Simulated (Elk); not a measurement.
# How BaF2 (Frankdicksonite) absorbs and reflects light

Aim: the dielectric function of BaF2 (Frankdicksonite), and the optical constants that follow from it.

Method: DFT, PBE, all-electron APW+lo, Dirac cores, scalar-relativistic bands, independent-particle optical response without local fields, in Elk 11.2.3 (patched build).

### Step 1. Starting point

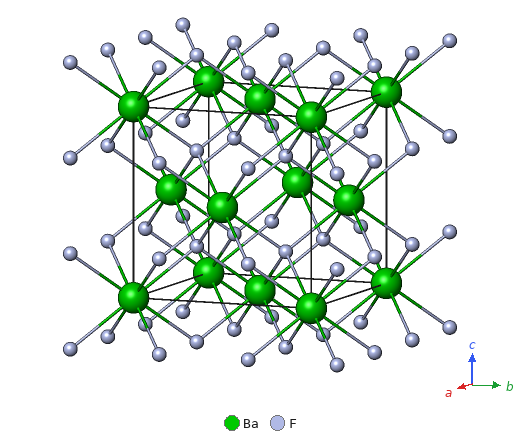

The cell as given, slightly off an axis (barium green, fluorine light blue). This picture shows the conventional cell, with its axes. Some periodic images of atoms are drawn too.

### Step 2. Ground state

First the ground state: is it a metal or has it a gap?

This step: DFT, PBE, all-electron APW+lo, Dirac cores, scalar-relativistic bands, ground state (Elk 11.2.3 (patched build)).

Input file elk.in:

```
tasks
  0
  120

xctype
  20

nempty
  10

lorbcnd
  .true.

rgkmax
  7.0

swidth
  0.0018375

maxscl
  100

epsengy
  1e-05

sppath
  './'

avec
  0.000000000000 5.858245472646 5.858245472646
  5.858245472646 0.000000000000 5.858245472646
  5.858245472646 5.858245472646 0.000000000000

atoms
  2
  'Ba.in'
  1
  0.000000000000 0.000000000000 0.000000000000   0.000 0.000 0.000
  'F.in'
  2
  0.750000000000 0.750000000000 0.750000000000   0.000 0.000 0.000
  0.250000000000 0.250000000000 0.250000000000   0.000 0.000 0.000

ngridk
  8 8 8
```

On the command line:

```sh
$ OMP_NUM_THREADS=4 elk
```

Numbers of over 12 decimals in the logs are rounded to 6 here.

The log of the run:

```text
┌─────────────────────────┐
│ Elk code version 11.2.3 │
└─────────────────────────┘

All units are atomic (Hartree, Bohr, etc.)

┌─────────────────────────────────────────────────┐
│ Ground-state run starting from atomic densities │
└─────────────────────────────────────────────────┘

Lattice vectors :
   0.000000000       5.858245473       5.858245473
   5.858245473       0.000000000       5.858245473
   5.858245473       5.858245473       0.000000000

Reciprocal lattice vectors :
 -0.5362685241      0.5362685241      0.5362685241
  0.5362685241     -0.5362685241      0.5362685241
  0.5362685241      0.5362685241     -0.5362685241

Unit cell volume      :    402.0987216
Brillouin zone volume :   0.6168888387

Muffin-tin inner radius fraction :   0.1000000000E-01

Nuclei treated as point charges

Species : 1 (Ba)
 parameters loaded from : Ba.in
 name : barium
 nuclear charge    :   -56.00000000
 electronic charge :    56.00000000
 atomic mass :    250331.8071
 muffin-tin radius :    2.800000000
 number of radial points in muffin-tin :   1393
 inner part over the whole radius :   0.9950032293E-02
 number on inner part of muffin-tin    :    996
 approximate nuclear radius :   0.9171481901E-04
 number of mesh points to nuclear radius :    504
 atomic positions (lattice), magnetic fields (Cartesian) :
  1 :   0.00000000  0.00000000  0.00000000    0.00000000  0.00000000  0.00000000

Species : 2 (F)
 parameters loaded from : F.in
 name : fluorine
 nuclear charge    :   -9.000000000
 electronic charge :    9.000000000
 atomic mass :    34631.97045
 muffin-tin radius :    2.000000000
 number of radial points in muffin-tin :    593
 inner part over the whole radius :   0.9949055222E-02
 number on inner part of muffin-tin    :    410
 approximate nuclear radius :   0.5278478738E-04
 number of mesh points to nuclear radius :    175
 atomic positions (lattice), magnetic fields (Cartesian) :
  1 :  -0.25000000 -0.25000000 -0.25000000    0.00000000  0.00000000  0.00000000
  2 :   0.25000000  0.25000000  0.25000000    0.00000000  0.00000000  0.00000000

Total number of atoms per unit cell :    3
Total muffin-tin volume :    158.9729659
 ratio of muffin-tin to unit cell volume :   0.3953580484

Spin treatment :
 spin-unpolarised

Number of Bravais lattice symmetries :   48
Number of crystal symmetries         :   48
Crystal has inversion symmetry
Real symmetric eigensolver will be used

k-point grid :      8     8     8
k-point offset :    0.000000000       0.000000000       0.000000000
k-point set is reduced with full crystal symmetry group
Total number of k-points :       29

Muffin-tin radius times maximum |G+k| :    7.000000000
 using average radius
Maximum |G+k| for APW functions       :    3.088235294
Maximum (1/2)|G+k|²                   :    4.768598616
Maximum |G| for potential and density :    12.00000000
Constant for pseudocharge density :    8
 order of it for each species :   15  15
 order of it for pair densities of each species (exact exchange by exxq0 0: 15) :   15   6
Radial integration step length :    1

G-vector grid sizes :     32    32    32
Number of G-vectors :    11791

Maximum angular momentum used for
 APW functions            :    8
 outer part of muffin-tin :    6
 inner part of muffin-tin :    2

Total nuclear charge    :   -74.00000000
Total core charge       :    40.00000000
Total valence charge    :    34.00000000
Total excess charge     :    0.000000000
Total electronic charge :    74.00000000

Effective Wigner radius, rₛ :    1.090613295

Number of empty states         :     30
Total number of valence states :     48
Total number of core states    :     40

Conduction state local-orbitals added automatically
Third-order local-orbitals added for an l without core states : F
Total number of local-orbitals :    181

Exchange-correlation functional :     20     0     0
 Perdew-Burke-Ernzerhof, Phys. Rev. Lett. 77, 3865 (1996)
 gradient requirement :    1
 generalised gradient approximation (GGA)

Smearing type :    3
 Fermi-Dirac
Smearing width :   0.1837500000E-02
Effective electronic temperature (K) :    580.2366081

Mixing type :    3
 Broyden mixing, J. Phys. A: Math. Gen. 17, L317 (1984)

Kohn-Sham potential initialised from atomic data

┌──────────────────────────────┐
│ Self-consistent loop started │
└──────────────────────────────┘

┌─────────────────┐
│ Loop number : 1 │
└─────────────────┘

Energies :
 Fermi                       :    -0.159548
 sum of occupied eigenvalues :     -5121.4137365699
 electron kinetic            :      8890.8443638123
 core electron kinetic       :      8572.7668603409
 Coulomb                     :     -17010.835696183
 Coulomb potential           :     -13714.928510476
 nuclear-nuclear             :     -721.80803902156
 electron-nuclear            :     -18875.893738016
 Hartree                     :      2586.8660808547
 Madelung                    :     -10153.371440945
 xc potential                :     -297.32958990598
 exchange                    :     -216.06993330779
 correlation                 :     -3.671947
 electron entropic           :    -0.46121110280471E-11
 total energy                :     -8339.7332130668

Density of states at Fermi energy :   0.5443283890E-07
 (states/Hartree/unit cell)

Estimated indirect band gap :   0.3127658736
 from k-point 17 to k-point 1
Estimated direct band gap   :   0.3178064434
 at k-point 1

Charges :
 core                        :    40.00000000
 valence                     :    34.00000000
 interstitial                :    1.993869845
 muffin-tins (core leakage)
  species : 1 (Ba)
   atom 1                    :    53.53365427     (  0.5127128802E-05)
  species : 2 (F)
   atom 1                    :    9.236237944     ( -0.2954245386E-06)
   atom 2                    :    9.236237944     ( -0.2954245386E-06)
 total in muffin-tins        :    72.00613016
 total calculated charge     :    73.99986035
 total charge                :    74.00000000
 error                       :   0.1396460154E-03

┌─────────────────┐
│ Loop number : 2 │
└─────────────────┘

Energies :
 Fermi                       :    -0.156449
 sum of occupied eigenvalues :     -5121.3152967670
 electron kinetic            :      8890.4473520075
 core electron kinetic       :      8572.5820176155
 Coulomb                     :     -17010.777683588
 Coulomb potential           :     -13714.887550396
 nuclear-nuclear             :     -721.80803902156
 electron-nuclear            :     -18875.816479996
 Hartree                     :      2586.8468354291
 Madelung                    :     -10153.333908390
 xc potential                :     -296.87509837832
 exchange                    :     -216.05842113910
 correlation                 :     -3.671887
 electron entropic           :    -0.46104559950375E-11
 total energy                :     -8340.0606395126

Density of states at Fermi energy :   0.5443279785E-07
 (states/Hartree/unit cell)

Estimated indirect band gap :   0.3110681121
 from k-point 17 to k-point 1
Estimated direct band gap   :   0.3160405290
 at k-point 1

Charges :
 core                        :    40.00000000
 valence                     :    34.00000000
 interstitial                :    2.000552095
 muffin-tins (core leakage)
  species : 1 (Ba)
   atom 1                    :    53.53708199     (  0.5124781339E-05)
  species : 2 (F)
   atom 1                    :    9.231182958     ( -0.2954244458E-06)
   atom 2                    :    9.231182958     ( -0.2954244458E-06)
 total in muffin-tins        :    71.99944791
 total calculated charge     :    73.99986075
 total charge                :    74.00000000
 error                       :   0.1392492340E-03

RMS change in Kohn-Sham potential (target) :   0.9343282791     (  0.1000000000E-05)
Absolute change in total energy (target)   :   0.3274264459     (  0.1000000000E-04)

[... 14 loops left out ...]

┌──────────────────┐
│ Loop number : 17 │
└──────────────────┘

Energies :
 Fermi                       :     0.57017648137152E-01
 sum of occupied eigenvalues :     -5110.7112971783
 electron kinetic            :      8888.0400251288
 core electron kinetic       :      8572.3734010453
 Coulomb                     :     -17008.172309066
 Coulomb potential           :     -13712.787019290
 nuclear-nuclear             :     -721.80803902156
 electron-nuclear            :     -18872.490707243
 Hartree                     :      2586.1264371979
 Madelung                    :     -10151.778799421
 xc potential                :     -285.96430301699
 exchange                    :     -215.61157679358
 correlation                 :     -3.669920
 electron entropic           :    -0.45434392023640E-11
 total energy                :     -8339.4137805030

Density of states at Fermi energy :   0.5443018369E-07
 (states/Hartree/unit cell)

Estimated indirect band gap :   0.2520901613
 from k-point 17 to k-point 1
Estimated direct band gap   :   0.2557186453
 at k-point 1

Charges :
 core                        :    40.00000000
 valence                     :    34.00000000
 interstitial                :    2.267443218
 muffin-tins (core leakage)
  species : 1 (Ba)
   atom 1                    :    53.69680368     (  0.5059456029E-05)
  species : 2 (F)
   atom 1                    :    9.017876550     ( -0.2954231038E-06)
   atom 2                    :    9.017876550     ( -0.2954231038E-06)
 total in muffin-tins        :    71.73255678
 total calculated charge     :    73.99987154
 total charge                :    74.00000000
 error                       :   0.1284636270E-03

RMS change in Kohn-Sham potential (target) :   0.7191527904E-08 (  0.1000000000E-05)
Absolute change in total energy (target)   :   0.5385381883E-05 (  0.1000000000E-04)

Convergence targets achieved

┌──────────────────┐
│ Loop number : 18 │
└──────────────────┘

Energies :
 Fermi                       :     0.57017652099207E-01
 sum of occupied eigenvalues :     -5110.7112970049
 electron kinetic            :      8888.0400253032
 core electron kinetic       :      8572.3734011559
 Coulomb                     :     -17008.172309096
 Coulomb potential           :     -13712.787019292
 nuclear-nuclear             :     -721.80803902156
 electron-nuclear            :     -18872.490707264
 Hartree                     :      2586.1264371896
 Madelung                    :     -10151.778799450
 xc potential                :     -285.96430301617
 exchange                    :     -215.61157679513
 correlation                 :     -3.669920
 electron entropic           :    -0.45434392023640E-11
 total energy                :     -8339.4137803592

Density of states at Fermi energy :   0.5443018360E-07
 (states/Hartree/unit cell)

Estimated indirect band gap :   0.2520901591
 from k-point 17 to k-point 1
Estimated direct band gap   :   0.2557186433
 at k-point 1

Charges :
 core                        :    40.00000000
 valence                     :    34.00000000
 interstitial                :    2.267443211
 muffin-tins (core leakage)
  species : 1 (Ba)
   atom 1                    :    53.69680369     (  0.5059456889E-05)
  species : 2 (F)
   atom 1                    :    9.017876551     ( -0.2954230243E-06)
   atom 2                    :    9.017876551     ( -0.2954230243E-06)
 total in muffin-tins        :    71.73255679
 total calculated charge     :    73.99987154
 total charge                :    74.00000000
 error                       :   0.1284636328E-03

┌──────────────────────────────┐
│ Self-consistent loop stopped │
└──────────────────────────────┘

Wrote STATE.OUT
```

Wall time 14 s (4 threads of Arm Neoverse V1, shared host); peak memory 0.12 GiB; 41 s of CPU time.

Read-outs, printed or worked out from the files:

```
total energy           : -8339 Ha
Fermi energy           : 1.552 eV
DOS at the Fermi level : 2.00e-9 states/eV/cell
gap on the k-mesh      : 6.860 eV
direct gap on the mesh : 6.958 eV
```

There is a gap, 6.86 eV on this mesh (points off the mesh can give less), so no carriers' term is needed.

### Step 3. Independent particles

With the density converged, the vertical transitions are summed over the zone.

This step: DFT, PBE, all-electron APW+lo, Dirac cores, scalar-relativistic bands, independent-particle optical response without local fields (Elk 11.2.3 (patched build)).

elk.in, as its differences from that of step 2:

```diff
@@ -1,4 +1,6 @@
 tasks
-  0
-  120
+  121
+
+optcomp
+  1 1
 
@@ -17,9 +19,7 @@
 swidth
-  0.0018375
+  0.0055124
 
-maxscl
-  100
-
-epsengy
-  1e-05
+wplot
+  400 100 0
+  0.0 0.51449
```

On the command line:

```sh
$ OMP_NUM_THREADS=4 elk
```

The log of the run:

```text
┌─────────────────────────────────┐
│ Elk code version 11.2.3 started │
└─────────────────────────────────┘

Info(readinput): the functional depends on the density's gradient
 muffin-tin radial points multiplied by    2.00000
 (not where nrmtscf is given)

┌────────────────────┐
│ Current task : 121 │
└────────────────────┘

Info(dielectric):
 dielectric tensor written to EPSILON_ij.OUT
 optical conductivity written to SIGMA_ij.OUT
 for components
  i = 1, j = 1

┌──────────────────┐
│ Elk code stopped │
└──────────────────┘
```

Wall time 1.4 s (4 threads); peak memory 0.04 GiB; 5.3 s of CPU time.

This step gave:

- electronic dielectric constant ε∞, mean over x, y and z (by symmetry where fewer were run): 2.454
- main peak of Im epsilon, first axis: 9.904 eV

The Im ε, E ∥ x has structure finer than the step of the table below, so its rows give means over 1 eV, whole bins alone (the curve runs from 0 to 14.0 eV). Peaks (eV: height): 9.9: 4.16, 11.9: 2.60, 13.5: 1.69.

Values under the direct gap are tails of Lorentzian lines. The Im ε, E ∥ x by photon energy; means over each step:

```
photon energy (eV)  Im ε, E ∥ x
                 1      0.00291
                 2      0.00617
                 3       0.0102
                 4       0.0160
                 5       0.0256
                 6       0.0470
                 7        0.230
                 8        0.803
                 9         1.67
                10         3.58
                11         2.42
                12         2.01
                13         1.24
```

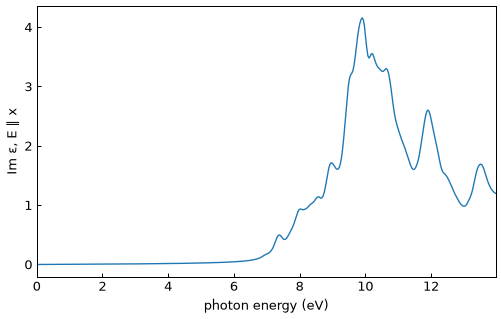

Im ε, E ∥ x, plotted against photon energy.

Table of Re ε, E ∥ x by photon energy:

```csv
photon energy (eV),"Re ε, E ∥ x"
0,2.45
1,2.46
2,2.49
3,2.55
4,2.63
5,2.77
6,2.99
7,3.45
8,3.81
9,4.02
10,2.33
11,0.934
12,0.973
13,1.39
```

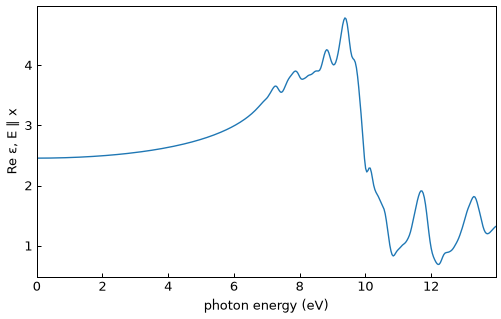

Re ε, E ∥ x, plotted against photon energy.

The refractive index n and extinction k by photon energy:

```csv
photon energy (eV),n,k
0,1.57,0
1,1.57,9.2e-4
2,1.58,0.00194
3,1.60,0.00319
4,1.62,0.00489
5,1.66,0.00757
6,1.73,0.0130
7,1.86,0.0476
8,1.97,0.236
9,2.05,0.416
10,1.85,1.05
11,1.30,0.875
12,1.34,0.913
13,1.24,0.396
```

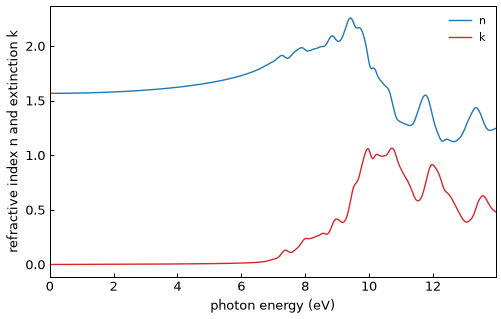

Refractive index n and extinction k, plotted against photon energy.

The loss function −Im 1/ε at q → 0, E ∥ x has structure finer than the step of the table below, so its rows give means over 1 eV, whole bins alone (the curve runs from 0 to 14.0 eV). Peaks (eV: height): 11.3: 0.401, 12.6: 0.509, 13.8: 0.412.

Values under the direct gap are tails of Lorentzian lines. Loss function −Im 1/ε at q → 0, E ∥ x against energy loss; means over each step:

| energy loss (eV) | loss function −Im 1/ε at q → 0, E ∥ x |
| --- | --- |
| 1 | 4.8e-4 |
| 2 | 9.9e-4 |
| 3 | 0.00157 |
| 4 | 0.00230 |
| 5 | 0.00332 |
| 6 | 0.00518 |
| 7 | 0.0185 |
| 8 | 0.0523 |
| 9 | 0.0781 |
| 10 | 0.176 |
| 11 | 0.342 |
| 12 | 0.374 |
| 13 | 0.374 |

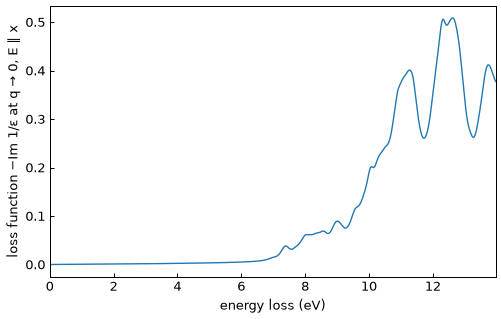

Loss function −Im 1/ε at q → 0, E ∥ x, plotted against energy loss.

The reflectivity at normal incidence, E ∥ x has structure finer than the step of the table below, so its rows give means over 1 eV, whole bins alone (the curve runs from 0 to 14.0 eV). Peaks (eV: height): 9.9: 20.6, 12.0: 15.1, 13.5: 8.68.

Reflectivity at normal incidence, E ∥ x against photon energy; means over each step:

```csv
photon energy (eV),"reflectivity at normal incidence, E ∥ x (%)"
1,4.92
2,5.05
3,5.28
4,5.64
5,6.22
6,7.17
7,9.04
8,11.0
9,14.0
10,18.8
11,14.1
12,11.8
13,6.11
```

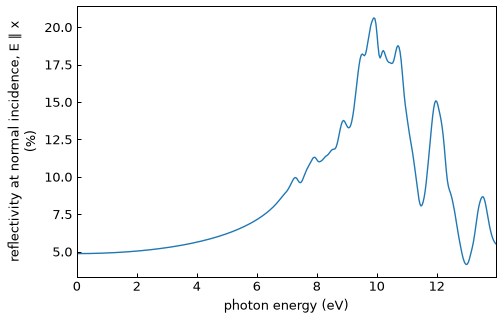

Reflectivity at normal incidence, E ∥ x against photon energy.

From ε follow the optical constants at some laser and lamp lines:

```csv
wavelength (nm),n,k,R (%),1/α
1064,1.57,0.001,4.9,78 µm
800,1.57,0.001,5.0,43 µm
532,1.58,0.002,5.1,18 µm
450,1.59,0.003,5.2,13 µm
365,1.61,0.004,5.4,7.7 µm
308,1.62,0.005,5.6,5.0 µm
248,1.66,0.008,6.2,2.6 µm
```

Below the direct gap, k and the depth come from the tails of the Lorentzian lines, not from transitions.

### Step 4. Outcome

```json
{
 "electronic dielectric constant ε∞, mean over x, y and z (by symmetry where fewer were run) (independent particles)": "2.45",
 "main peak of Im epsilon, first axis": "9.90 eV"
}
```

At this level (PBE, independent particles) BaF2 has ε∞ = 2.45 and n = 1.57 at 1550 nm, and Im ε peaks at 9.9 eV. On the mesh the gap is 6.86 eV and the least direct gap 6.96 eV, so on this mesh the band edges lie at different points. Distinct maxima of Im ε, read by a parabola through the highest points, lie at 9.90 eV (4.2), 11.91 eV (2.6) and 13.51 eV (1.7). Excitons and phonon-assisted transitions are missing, and so are local fields; PBE gaps are as a rule too small, which pulls the onset down and ε∞ up. Spin-orbit coupling is left out although heavy atoms are present. The sum runs over mesh points, so small or evenly spaced maxima can still be ripples of the mesh.

[Machine, clock and banner lines and Python warnings are left out of the logs.]

[Logs are printed without paths, hosts, clocks, repeated set-up lines and the standing remarks that a program may print on its own settings, such as how far it seeks lower states.]

[Hosts, paths, dates, database ids (printed as entryN), source tags and the programs' standing remarks are cut or masked in the printed files.]
